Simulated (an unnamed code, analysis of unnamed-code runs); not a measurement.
# CaC2 (C2/m), nudged elastic band: Li_i hop between interstitial places (q = 0), part 2 of 4

Wanted: path and barrier of a jump of Li in CaC2 (C2/m) at charge 0. The case: Li_i hop between interstitial places, in a cell of 36 host atoms with 1 Li put in.

unnamed code; plane-wave PAW DFT, r2SCAN; nudged elastic band between two relaxed defect structures.

So far: The starting structure; Relaxation of the start point, charge 0.

## 2. Relaxation of the start point, charge 0 (continued)

Level of this step: plane-wave PAW DFT, r2SCAN; relaxation of all atoms of a defect supercell (unnamed code).

Relaxation path:

| step | energy less that of the first step (eV) | largest force component (eV/Å) |
| --- | --- | --- |
| 1 | 0.0000 | 3.1146 |
| 2 | -1.0591 | 0.7553 |
| 3 | -1.1707 | 0.4181 |
| 4 | -1.2918 | 0.5039 |
| 5 | -1.2587 | 0.4999 |
| 6 | -1.3164 | 0.1350 |
| 7 | -1.3190 | 0.0239 |
| 8 | -1.3167 | 0.1077 |
| 9 | -1.3198 | 0.0225 |
| 10 | -1.3199 | 0.0113 |

Relaxation steps 5, 8 were tried and not accepted.

The atoms that moved most (Å, from the sites as typed, ahead of the random displacement, the mean shift of all atoms taken out):

| atom | dx | dy | dz | length |
| --- | --- | --- | --- | --- |
| C16 | -0.260 | 0.056 | 0.131 | 0.297 |
| Ca13 | -0.002 | -0.083 | 0.263 | 0.276 |
| C23 | 0.040 | 0.120 | 0.201 | 0.238 |
| Ca2 | 0.080 | 0.169 | -0.055 | 0.195 |
| Ca20 | -0.131 | 0.060 | -0.122 | 0.189 |
| Li37 | -0.086 | 0.031 | 0.151 | 0.177 |
| Ca14 | 0.090 | -0.057 | -0.127 | 0.166 |
| C18 | -0.049 | -0.100 | 0.116 | 0.161 |

The relaxed structure:

```xyz
37
Lattice="0.0000 -11.4720 0.0000 -7.1618 3.8240 0.0005 2.1660 0.0000 -7.0781" Properties=species:S:1:pos:R:3 pbc="T T T"
Ca   -0.9034   -0.0290   -1.7404
Ca   -0.4180   -1.7382   -5.3837
C    -2.0463   -2.0032   -3.0169
C     0.6650    0.1088   -3.9979
C     1.7513   -1.9110   -6.6398
C    -3.1148   -0.0138   -0.3954
Ca   -4.5122    1.8660   -1.7895
Ca   -4.0874   -0.0100   -5.2594
C    -5.7439   -0.0838   -3.1526
C    -2.9377    1.9788   -3.9922
C    -1.9280    0.0224   -6.6939
C    -6.6431    1.9288   -0.3923
Ca   -0.9266   -3.9025   -1.4776
Ca   -0.4080   -5.7887   -5.4553
C    -2.0528   -5.7162   -3.1345
C     0.3910   -3.7634   -3.8587
C     1.7291   -5.6430   -6.6520
C    -3.1640   -3.9193   -0.2915
Ca   -4.5217   -2.0047   -1.6707
Ca   -4.2104   -3.7597   -5.4499
C    -5.6361   -3.8757   -3.1453
C    -2.9211   -1.9178   -3.9104
C    -1.8487   -3.6992   -6.4602
C    -6.6575   -2.0179   -0.3936
Ca   -0.8922   -7.6569   -1.8312
Ca   -0.5129   -9.5160   -5.3805
C    -2.0511   -9.6353   -3.1237
C     0.6326   -7.6322   -4.0199
C     1.6785   -9.5475   -6.7408
C    -3.0857   -7.6637   -0.4665
Ca   -4.4699   -5.7332   -1.7873
Ca   -4.0456   -7.5897   -5.3611
C    -5.6143   -7.6799   -3.1255
C    -2.9280   -5.6154   -4.0277
C    -1.8735   -7.6336   -6.7373
C    -6.6679   -5.7363   -0.4372
Li   -1.7384   -3.7885   -4.1970
```

Neighbours of Li37 at the end:

| atom | distance (Å) |
| --- | --- |
| C16 | 2.156 |
| C3 | 2.162 |
| C34 | 2.187 |
| C15 | 2.224 |
| C22 | 2.232 |
| C23 | 2.268 |
| Ca14 | 2.712 |
| Ca2 | 2.712 |
| Ca20 | 2.772 |

This step gave:

| Property | Result |
| --- | --- |
| free energy | -28109.9508 eV |
| total moment | 1 μB |
| integral of the absolute spin density | 1.122 μB |
| spin contamination | 0.002067 |
| largest move from the ideal geometry of this structure, a common shift of the far atoms taken out | 0.3228 Å |

The relaxation gained 1.320 eV and ended with a largest force component of 0.011 eV/Å.

## 3. Relaxation of the end point, charge 0

The end point is relaxed in the same cell and settings, so that the two energies compare.

File q0_M1.end/input.yaml:

```yaml
crystal:
  lattice:
    - [0.0, -11.47202954, 0.0]
    - [-7.16182549, 3.82400985, 0.00052577]
    - [2.16598813, 0.0, -7.07814921]
  atoms:
    - { symbol: Ca, position: [0.06770079, 0.20310236, 0.24657395] }
    - { symbol: Ca, position: [0.26563255, 0.29689764, 0.75342605] }
    - { symbol: C, position: [0.30694208, 0.42082625, 0.43576593] }
[... 9 atom lines left out ...]
    - { symbol: Ca, position: [0.40103412, 0.20310236, 0.24657395] }
[... 1 atom line left out ...]
    - { symbol: C, position: [0.64027542, 0.42082625, 0.43576593] }
    - { symbol: C, position: [0.35972458, 0.07917375, 0.56423407] }
[... 1 atom line left out ...]
    - { symbol: C, position: [0.4839892, 0.45196759, 0.05822773] }
[... 1 atom line left out ...]
    - { symbol: Ca, position: [0.59896588, 0.79689764, 0.75342605] }
    - { symbol: C, position: [0.64027542, 0.92082625, 0.43576593] }
    - { symbol: C, position: [0.35972458, 0.57917375, 0.56423407] }
    - { symbol: C, position: [0.5160108, 0.54803241, 0.94177227] }
[... 7 atom lines left out ...]
    - { symbol: Ca, position: [0.73436745, 0.70310236, 0.24657395] }
[... 2 atom lines left out ...]
    - { symbol: C, position: [0.69305792, 0.57917375, 0.56423407] }
[... 2 atom lines left out ...]
    - { symbol: Li, position: [0.528, 0.5839, 0.385] }
basis:
  ecutwfc: 500
  xc_grid: 2
hamiltonian:
  xc: r2scan
kpoints:
  mp_grid: { grid: [1, 1, 1] }
magnetization:
  spin_polarized: true
  initial_magnetization: 1
  spin_locking: { lock_magnetization: hard }
scf:
  occupations: { method: fixed }
  max_iter: 60
output:
  forces: true
relax:
  f_tol: 0.02
  max_steps: 70
  random_displacement: { amplitude: 0.03, seed: 5117 }
```

Command:

```bash
> dft run input.yaml --threads 4 --pin off --max-ram 7536MiB --backend cpu --events-out ev --progress --plain --runs-dir out
```

Numbers of over 12 decimals in the logs are rounded to 6 here.

The log of the run:

```text
[...]
Crystal: 37 atoms, lattice volume = 581.532 Å³
Basis set: ecut = 500 eV, 14771 PW (Γ), exchange–correlation on 180×120×108 points (8 copies of the dense FFT grid, shifted against one another)
Bands: 147, of which v1, the nominal top of the filled ones, is band 110 counted from 1 (109 counted from 0)
Symmetry: 1 space group operations
k-points: 1
[...]
Starting moments: Σ|m| = 1 μB on 37 of 37 sites
[...]
SCF iter   1: F=—  HF=-28116.948196 eV  |F-HF|=—  |Δ(HF+E_count)|=         —  Δρ=4.21e-2 (↑4.10e-2 ↓4.21e-2)  dr2=3.68e1  dr2_τ=1.79e0  dr2_m=2.19e-2  M=1.000 μB ∫|m|=1.017 μB  β_m=1.20  ethr=3.10e-3  ⟨swp⟩=5.0  Hψ=998  notcnv=0  defer=66
[...]
- { symbol: C, position: [0.306519, 0.917309, 0.430818] }
    - { symbol: C, position: [0.019747, 0.580923, 0.557635] }
    - { symbol: C, position: [0.181218, 0.549956, 0.933006] }
    - { symbol: C, position: [0.149252, 0.947027, 0.046488] }
    - { symbol: Ca, position: [0.398204, 0.180103, 0.228673] }
    - { symbol: Ca, position: [0.590400, 0.297880, 0.762533] }
[...]
- { symbol: Ca, position: [0.398260, 0.710699, 0.227788] }
    - { symbol: Ca, position: [0.595006, 0.808225, 0.790077] }
[...]
- { symbol: Ca, position: [0.733550, 0.205220, 0.255848] }
    - { symbol: Ca, position: [0.926556, 0.294067, 0.745892] }
[...]
- { symbol: Ca, position: [0.751753, 0.711963, 0.237978] }
    - { symbol: Ca, position: [0.929975, 0.800056, 0.752833] }
    - { symbol: C, position: [0.982915, 0.922569, 0.433977] }
    - { symbol: C, position: [0.686545, 0.586007, 0.572367] }
    - { symbol: C, position: [0.847614, 0.548707, 0.942807] }
    - { symbol: C, position: [0.819842, 0.961391, 0.060695] }
    - { symbol: Li, position: [0.528641, 0.578939, 0.406021] }
[key lines of the parts left out:]
SCF converged after 2 iterations
Magnetization: 1.0000 μB (110.0000 up, 109.0000 down)
Free energy (F): -28109.950763 eV
Fermi energy:    7.310573 (↑ 7.310573, ↓ 4.131307) eV
```

The job ended after 98 s (4 threads of Arm Neoverse V1, shared host; peak memory 1.2 GiB).

Step by step:

| step | energy less that of the first step (eV) | largest force component (eV/Å) |
| --- | --- | --- |
| 1 | 0.0000 | 3.1152 |
| 2 | -1.0370 | 0.8356 |
| 3 | -1.1771 | 0.4473 |
| 4 | -1.2712 | 0.2860 |
| 5 | -1.2918 | 0.1674 |
| 6 | -1.2831 | 0.4676 |
| 7 | -1.2974 | 0.0285 |
| 8 | -1.2984 | 0.0266 |
| 9 | -1.2986 | 0.0110 |

Relaxation step 6 was tried and not accepted.

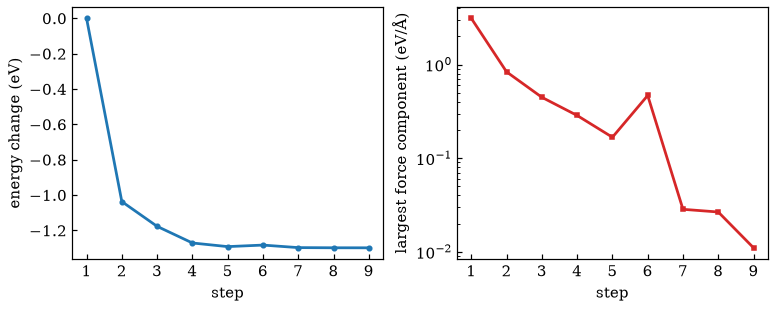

Energy and largest force along the relaxation.

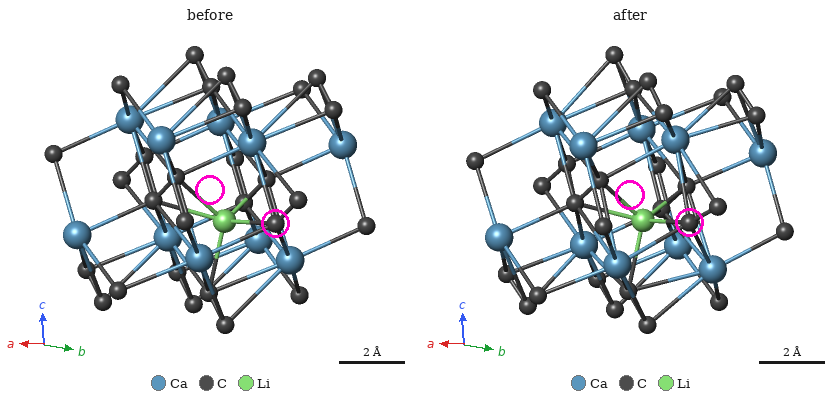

Before and after: the atoms that start within 5 Å of the centre. C21, which moves most, is ringed if it is among them. A ring with no atom in it marks the middle of the ideal hop.

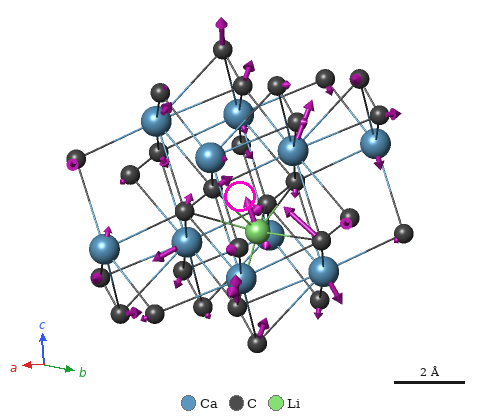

Displacements in the relaxation from the typed sites near the centre, exaggerated, the mean shift taken out; the longest in the cell stands for 0.30 Å. A ring marks the middle of the ideal hop wherever no atom is near it.

The atoms that moved most (Å, from the sites as typed, ahead of the random displacement, the mean shift of all atoms taken out):

| atom | dx | dy | dz | length |
| --- | --- | --- | --- | --- |
| C21 | 0.260 | -0.058 | -0.130 | 0.296 |
| Ca20 | 0.002 | 0.084 | -0.264 | 0.277 |
| C18 | -0.040 | -0.120 | -0.199 | 0.236 |
| Ca31 | -0.078 | -0.170 | 0.057 | 0.196 |
| Ca13 | 0.130 | -0.060 | 0.122 | 0.188 |
| Li37 | 0.085 | -0.031 | -0.153 | 0.178 |
| Ca19 | -0.091 | 0.056 | 0.129 | 0.168 |
| C23 | 0.049 | 0.101 | -0.114 | 0.160 |

Neighbours of Li37 at the end:

| atom | distance (Å) |
| --- | --- |
| C21 | 2.155 |
| C34 | 2.160 |
| C3 | 2.187 |
| C22 | 2.224 |
| C15 | 2.232 |
| C18 | 2.271 |
| Ca31 | 2.712 |
| Ca19 | 2.713 |

Read from the output:

```yaml
free_energy: -28109.9508 eV
total_moment: 1 μB
integral_of_the_absolute_spin_density: 1.122 μB
spin_contamination: 0.002073
largest_move_from_the_ideal_geometry_of_this_structure_a_common_shift_of_the_far_atoms_taken_out: 0.3222 Å
```

The relaxation gained 1.299 eV and ended with a largest force component of 0.011 eV/Å. The end lies within 1 meV of the start.

(Part 2 of 4 ends here.)

[Logs are printed without paths, hosts, clocks, repeated set-up lines and the standing remarks that a program may print on its own settings, such as how far it seeks lower states.]

[Hosts, paths, dates, database ids (printed as entryN), source tags and the programs' standing remarks are cut or masked in the printed files.]
